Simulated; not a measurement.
# H_C in SiC (F-43m), charge +4, part 2 of 2

One charge state (+4) of a hydrogen on a lattice site in SiC (F-43m), run in a cell of 54 host atoms with 1 C taken out and 1 H put in.

Plane-wave PAW DFT, r2SCAN; relaxation and single points of a defect supercell at fixed charge in a uniform background.

So far: The starting structure; Geometry, r2SCAN.

### Step 2. Geometry, r2SCAN (continued)

Level of this step: plane-wave PAW DFT, r2SCAN; relaxation of all atoms of a defect supercell at fixed charge in a uniform background.

Step by step:

```
step  energy less that of the first step (eV)  largest force component (eV/Å)
   1                                   0.0000                          3.2780
   2                                  -3.4514                          1.4276
   3                                  -4.2544                          0.2399
   4                                  -4.2746                          0.0713
   5                                  -4.2759                          0.0206
   6                                  -4.2762                          0.0255
   7                                  -4.2776                          0.0660
   8                                  -4.2773                          0.1412
   9                                  -4.2826                          0.0643
  10                                  -4.2854                          0.0787
  11                                  -4.2802                          0.1423
  12                                  -4.2886                          0.0261
  13                                  -4.2884                          0.0444
  14                                  -4.2892                          0.0115
  15                                  -4.2893                          0.0134
```

Relaxation steps 8, 11, 13 were tried and not accepted.

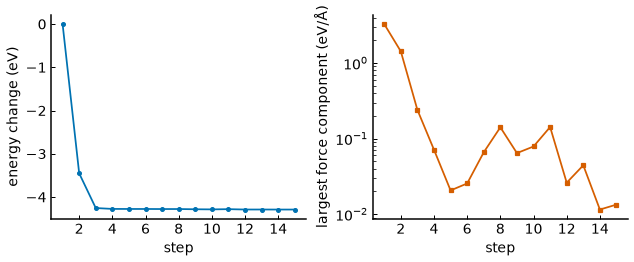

Energy and largest force along the relaxation.

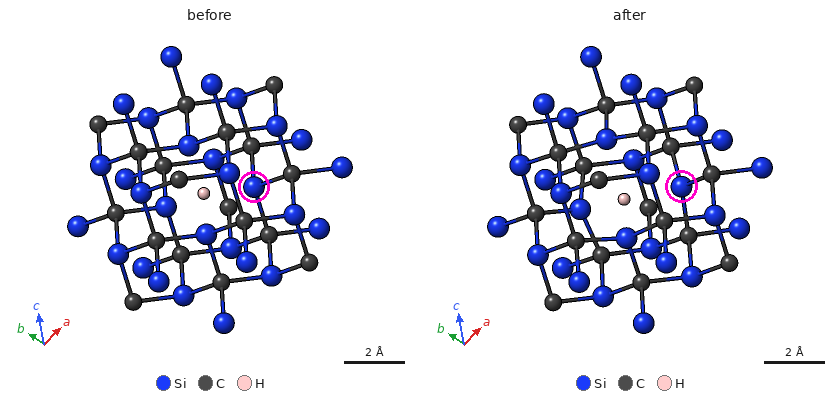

Before and after: the atoms that start within 5 Å of the centre. Si45, which moves most, is ringed if it is among them.

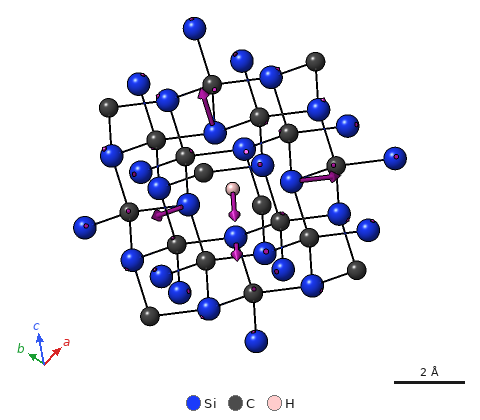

Displacements in the relaxation from the typed sites near the centre, exaggerated, the mean shift taken out; the longest in the cell stands for 0.28 Å.

The atoms that moved most (Å, from the sites as typed, ahead of the random displacement, the mean shift of all atoms taken out):

```
atom      dx      dy      dz  length
Si45  -0.166   0.162   0.161   0.282
Si33   0.162  -0.166   0.161   0.282
Si29   0.158   0.159  -0.163   0.277
 H28  -0.143  -0.142  -0.142   0.247
Si27  -0.087  -0.087  -0.088   0.151
Si17   0.027   0.004   0.005   0.027
Si41   0.004   0.026   0.005   0.027
Si49   0.006   0.005   0.026   0.027
```

The largest force component ends at 0.0134 eV/Å, within the tolerance of 0.02 eV/Å. The energy fell by 4.29 eV, counted from the randomly displaced start.

Neighbours of H28 at the end:

```
atom  distance (Å)
Si27         1.791
Si29         2.257
Si45         2.262
Si33         2.263
 C26         2.872
 C22         2.873
 C10         2.874
 C44         3.086
 C40         3.086
 C24         3.087
 C12         3.087
 C32         3.088
 C16         3.089
```

### Step 3. Single point on the relaxed structure

This run also reports how far each state near the gap is spread, and the spin density at the nuclei.

qp4_M1.point/input.yaml reads:

```yaml
crystal:
  checkpoint: "../qp4_M1.relax.run"
  host: checkpoint
total_charge: 4
basis:
  ecutwfc: 500
  xc_grid: 2
hamiltonian:
  xc: r2scan
kpoints:
  mp_grid: { grid: [2, 2, 2], shift: [0.5, 0.5, 0.5] }
magnetization:
  spin_polarized: true
  initial_magnetization: 1
  spin_locking: { lock_magnetization: hard }
scf:
  occupations: { method: fixed }
  max_iter: 80
output:
  forces: true
  eigenvalues: true
  charged_corrections:
    epsilon: 7.01
    static_epsilon: 10.34
    defect_position: [0.416667, 0.416667, 0.416667]
  eigenstates: { localisation: true }
  populations: true
  efg: {}
checkpoint:
  read: "../qp4_M1.relax.run"
  write: "../qp4_M1.point.run"
  compress: false
  write_wavefunctions: false
  write_every: 100000
```

On the command line:

```bash
dft run input.yaml --threads 4 --pin off --max-ram 7536MiB --backend cpu --events-out ev --progress --plain --runs-dir out
```

Numbers of over 12 decimals in the logs are rounded to 6 here.

Output:

```text
[...]
crystal.checkpoint: the structure is that of <dir>, a `relax` run, at its step 15: its result, under r2scan at a charge of 4 e; 54 atoms read, 0 with a starting moment; crystal.structure_sha256 for this input is
[...]
Crystal: 54 atoms, lattice volume = 558.130 Å³
Basis set: ecut = 500 eV, 14163 PW (Γ), exchange–correlation on 144×144×144 points (8 copies of the dense FFT grid, shifted against one another)
Bands: 159, of which v1, the nominal top of the filled ones, is band 105 counted from 1 (104 counted from 0)
Symmetry: 1 space group operations
[...]
k-points: 4 of 8 (time reversal used)
[...]
Stability of the state it starts from, as read at its close in the collinear treatment: not read, because the mixer in use, unlike msr1, does not test its closes by its own steps (another_mixer); its run was given moments
Starting moments: Σ|m| = 1 μB on 54 of 54 sites; this step starts from the density that it was given
[...]
SCF iter   1: F=—  HF=-23866.223913 eV  |F-HF|=—  |Δ(HF+E_count)|=         —  Δρ=4.83e-7 (↑4.83e-7 ↓4.62e-7)  dr2=3.54e-9  dr2_τ=1.90e-11  dr2_m=8.66e-12  M=1.000 μB ∫|m|=1.139 μB  β_m=1.20  ethr=5.38e-12  ⟨swp⟩=3.0  Hψ=2948  notcnv=0
[...]
SCF iter   2: F=-23866.223913 eV  HF=-23866.223913 eV  |F-HF|=1.94e-9  |Δ(HF+E_count)|=   1.49e-9  Δρ=3.59e-7 (↑3.59e-7 ↓3.50e-7)  dr2=2.02e-9  dr2_τ=1.05e-11  dr2_m=1.71e-12  M=1.000 μB ∫|m|=1.139 μB  ethr=1.69e-12  ⟨swp⟩=2.0  Hψ=1806  notcnv=0
SCF 1 converged in 2 iterations: F = -23866.223913 eV  dr2 = 2.02e-9
[...]
this state was not tested for a lower state beside it, because the mixer in use, unlike msr1, does not test its closes by its own steps (another_mixer; see scf.mixing.algorithm and scf.lower_state_search)
SCF converged after 2 iterations
Magnetization: 1.0000 μB (105.0000 up, 104.0000 down)
Absolute magnetization: 1.1420 μB (∫|ρ↑−ρ↓|, with the PAW one-centre terms)
[...]
Per-site moments (μB) at R_I (Å): [(0.00222542, 0.775842), (0.023771, 0.775296), (0.000195825, 0.773411), [... 51 left out ...]
Free energy (F): -23866.223913 eV
[...]
Internal energy: -23866.223913 eV  (E = F + TS)
E sigma→0 (E₀):  -23866.223913 eV
Fermi energy:    9.075183 (↑ 8.989601, ↓ 9.075183) eV
[...]
--- Forces (eV/Å), atoms counted from 1 ---
  atom   1  Si     0.00137808     0.00040611    -0.00801612
  atom   2  C      0.00060696     0.00012860     0.00490379
  [... 7 atoms left out ...]
  atom  10  C      0.00132184     0.00500937     0.00525923
  [... 15 atoms left out ...]
  atom  26  C     -0.00539050    -0.00867090     0.00143192
  atom  27  Si    -0.00383554    -0.00657832    -0.00543848
  atom  28  H      0.00929751     0.00682686    -0.00552512
  atom  29  Si     0.01335850     0.01272426    -0.00228876
  atom  30  C     -0.00382467    -0.00446747     0.00133554
  [... 2 atoms left out ...]
  atom  33  Si    -0.00784065     0.00904854     0.00528563
  atom  34  C      0.00416606    -0.00036106    -0.00234054
  [... 10 atoms left out ...]
  atom  45  Si     0.01153252    -0.01035970    -0.00387494
  atom  46  C      0.00399410     0.00084492     0.00338426
  [... 8 atoms left out ...]
  max |Σ_I F_I| component: 2.15e-3 eV/Å
--- PAW observables at the nuclei: V_zz in 10²¹ V/m², potentials from the cell's mean, atoms counted from 1 ---
  [... 18 lines on atoms farther from the defect left out ...]
  atom  10  C  V_zz =    +0.673754   η = 0.5738   by run symmetry: allowed
            electrostatic potential = -418.128108 V   contact ρ = 864.753940 e/Å³   contact ρ_s (e/Å³): all electrons +0.013940, valence +0.036018
  [... 30 lines on atoms farther from the defect left out ...]
  atom  26  C  V_zz =    +0.637584   η = 0.2945   by run symmetry: allowed
[...]
atom  27  Si V_zz =    +9.547838   η = 0.0076   by run symmetry: allowed
[...]
atom  28  H  V_zz =    +0.428416   η = 0.0027   by run symmetry: allowed
[...]
atom  29  Si V_zz =   +13.340713   η = 0.0013   by run symmetry: allowed
[...]
atom  30  C  V_zz =    +0.815326   η = 0.6124   by run symmetry: allowed
[...]
atom  33  Si V_zz =   +13.416658   η = 0.0025   by run symmetry: allowed
[...]
atom  34  C  V_zz =    +0.866046   η = 0.8282   by run symmetry: allowed
[...]
atom  45  Si V_zz =   +13.402491   η = 0.0017   by run symmetry: allowed
[...]
atom  46  C  V_zz =    +0.844522   η = 0.7772   by run symmetry: allowed
[...]
--- Charged-cell corrections in eV (Makov–Payne, q = +4.000 e, ε = 7.010 of the electrons, 10.340 with the ions) ---
[...]
E_corr1          = +5.764809  (monopole, q²α_M/2εL)
  F Makov-Payne    = n/a  (the rows are of the electrons' constant alone; dft place-levels tells what screens the charge)
[...]
--- Band table (eV; the first three rows and the last of 8) ---
[...]
[... further k-points left out ...]
--- Löwdin populations: 54 sites ---
  site symbol       q [e]    m [muB]
     0     Si      2.8451    -0.0069
     1      C      4.9747     0.0385
  [... 7 atoms left out ...]
     9      C      4.9588     0.0286
  [... 15 atoms left out ...]
    25      C      4.9569     0.0335
    26     Si      2.8926    -0.0008
    27      H      1.1582    -0.0006
    28     Si      2.8264     0.0002
    29      C      4.9565     0.0312
  [... 2 atoms left out ...]
    32     Si      2.8248     0.0023
    33      C      4.9587     0.0254
  [... 10 atoms left out ...]
    44     Si      2.8250     0.0016
    45      C      4.9581     0.0272
  [... 8 atoms left out ...]
  spilling = 0.009951 (of n_electrons = 209.000000)
```

It took 51 s on 4 threads of Arm Neoverse V1, shared host; peak memory 2.7 GiB.

States next to the filling edge at the first k-point, on the run's own zero (eigenstates.tsv). The participation number counts the atoms that a state is spread over, of 54; bands count from 0.

```
spin  band  energy (eV)  occupation  participation  largest share on  share
down    98        8.364        1.00           30.4               C48   0.08
down    99        8.414        1.00           38.0                C6   0.04
down   100        8.431        1.00           30.7               C54   0.06
down   101        8.555        1.00           36.4               C50   0.06
down   102        8.586        1.00           36.0               C42   0.05
down   103        9.075        1.00           30.5               C52   0.05
down   104        9.118        0.00           30.1               C14   0.06
down   105       11.054        0.00           13.6               H28   0.17
down   106       11.788        0.00           21.0              Si29   0.15
down   107       11.790        0.00           21.1              Si33   0.13
down   108       12.037        0.00           39.9              Si27   0.07
  up    99        8.336        1.00           38.0               C40   0.04
  up   100        8.402        1.00           30.8               C54   0.06
  up   101        8.481        1.00           37.3               C42   0.05
  up   102        8.484        1.00           37.2               C50   0.05
  up   103        8.986        1.00           30.8               C14   0.05
  up   104        8.990        1.00           30.9                C6   0.05
  up   105       11.044        0.00           13.6               H28   0.17
  up   106       11.775        0.00           20.8              Si33   0.14
  up   107       11.776        0.00           20.6              Si29   0.15
  up   108       12.029        0.00           39.9              Si27   0.07
  up   109       12.506        0.00           36.4              Si29   0.07
```

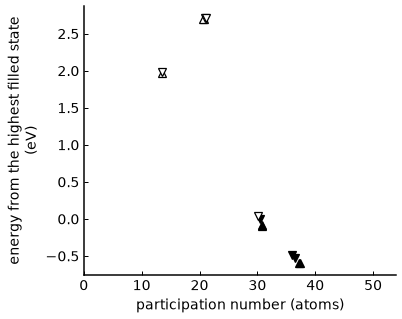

States next to the filling edge at the first k-point: energy against spread. Filled marks are occupied, open marks empty; triangles up and down are the spins.

Löwdin populations of the atoms near the centre, and their excess over far atoms of the same element, which can also hold differences between inequivalent host sites (the log counts sites from 0):

```
atom  distance from the centre (Å)  electrons  excess
 H28                          0.25      1.158       -
Si27                          2.04      2.893   0.049
Si45                          2.17      2.825  -0.019
Si33                          2.17      2.825  -0.019
Si29                          2.17      2.826  -0.017
 C26                          3.07      4.957  -0.014
 C46                          3.07      4.958  -0.013
 C34                          3.07      4.959  -0.012
```

The largest moments in the atoms' spheres: C6 0.04, C38 0.04, C14 0.04, C50 0.04, C18 0.04, C42 0.04 μB.

Contact couplings A = (2/3) μ0 ge μB gN μN ρs / (2S h), for each element's most abundant magnetic isotope:

```
atom  isotope  distance from the centre (Å)  contact spin density (e/Å³)  A (MHz)
 Si1     29Si                          5.66                       -0.121     15.9
Si13     29Si                          5.66                       -0.119     15.7
Si37     29Si                          5.66                       -0.118     15.6
 Si5     29Si                          5.66                       -0.115     15.2
Si43     29Si                          3.63                      -0.0843     11.1
Si47     29Si                          3.63                      -0.0827     10.9
Si53     29Si                          5.66                      -0.0826     10.9
Si31     29Si                          3.63                      -0.0823     10.8
Si11     29Si                          3.63                      -0.0819     10.8
Si35     29Si                          3.63                      -0.0804     10.6
```

From the caveats of place-levels on the r2SCAN run of this state at a 2×2×2 shifted mesh, each cut to its opening words:

- charge +4 (1 μB): it parts from the run at its places by a charge that spreads by about 2.1 Å along one vector (1.3 Å or more is wide), by its potential at epsilon 7.01, taken [...]
- charge +4 (1 μB): a band-filling correction moves a carrier to the host's band edge, which changes its energy by -1.319 eV
- charge +4 (1 μB): its alignment with the host at atomic sites is doubtful: the mean over the far sites moves by -0.2825 eV from their farther parts to their nearer, more than [...]
- charge +4 (1 μB): filled levels lie above empty ones at the fixed electron count
- charge +4 (1 μB): flagged: stability check not made

### Step 4. Summary of results

```json
{
 "charge": "+4",
 "total moment": "1.00 μB, locked in the input",
 "energy gained in the first finished relaxation of this state as set up": "4.29 eV, from the randomly displaced start",
 "largest displacement from the ideal sites": "0.28 Å",
 "neighbours of H28": "Si 1.79, Si 2.26, Si 2.26, Si 2.26, C 2.87, C 2.87, C 2.87 Å",
 "move of H28 off its site": "0.25 Å",
 "states at the filling edge": "highest filled above lowest empty",
 "largest moment in an atom's sphere": "0.04 μB on C6; 5 others come within a tenth of that"
}
```

In words: At charge +4 the cell relaxes by 4.29 eV from its start (a figure that depends in part on that start) in its first finished relaxation; after the last one (r2SCAN) atoms stand up to 0.28 Å from the ideal sites. place-levels (r2SCAN) holds charge +4 at 1 μB, and puts (+4/+3) at -0.02 eV (with band filling) above the valence top, with a gap of 1.71 eV. The energy fell by 4.289 eV from the randomly displaced start; against the sites as typed, Si45 ends farthest off, by 0.28 Å, once the mean shift is taken out. Against a neutral run at the same places, place-levels reads the difference in charge as wide (2.08 Å where it is widest against the cell, wide from 1.31 Å); the carrier so read can be that of either run. Under r2SCAN at a 2×2×2 shifted mesh, the highest filled level lies above the lowest empty one, over k-points or spin channels, which fixed occupations don't describe. Under r2SCAN at a 2×2×2 shifted mesh, the place-levels run that reads this state adds a band-filling term of -1.32 eV, which it does where it finds carriers beyond a band edge of the host. Under r2SCAN the spin or a carrier reads as spread out; as far as it is, those hyperfine couplings shrink as the cell grows and aren't those of a centre alone. Keep in mind: r2SCAN makes the gap too small and tends to spread out bound carriers.

[Logs are printed without paths, hosts, clocks, repeated set-up lines and the standing remarks that a program may print on its own settings, such as how far it seeks lower states.]

[Hosts, paths, dates, database ids (printed as entryN), source tags and the programs' standing remarks are cut or masked in the printed files.]

[A defect's name tells the site on which it was built; relaxed atoms can leave that site.]

[For some hosts the program warned that the k-mesh of the response run may be too coarse for force constants and the static dielectric constant; such warnings are not shown here.]
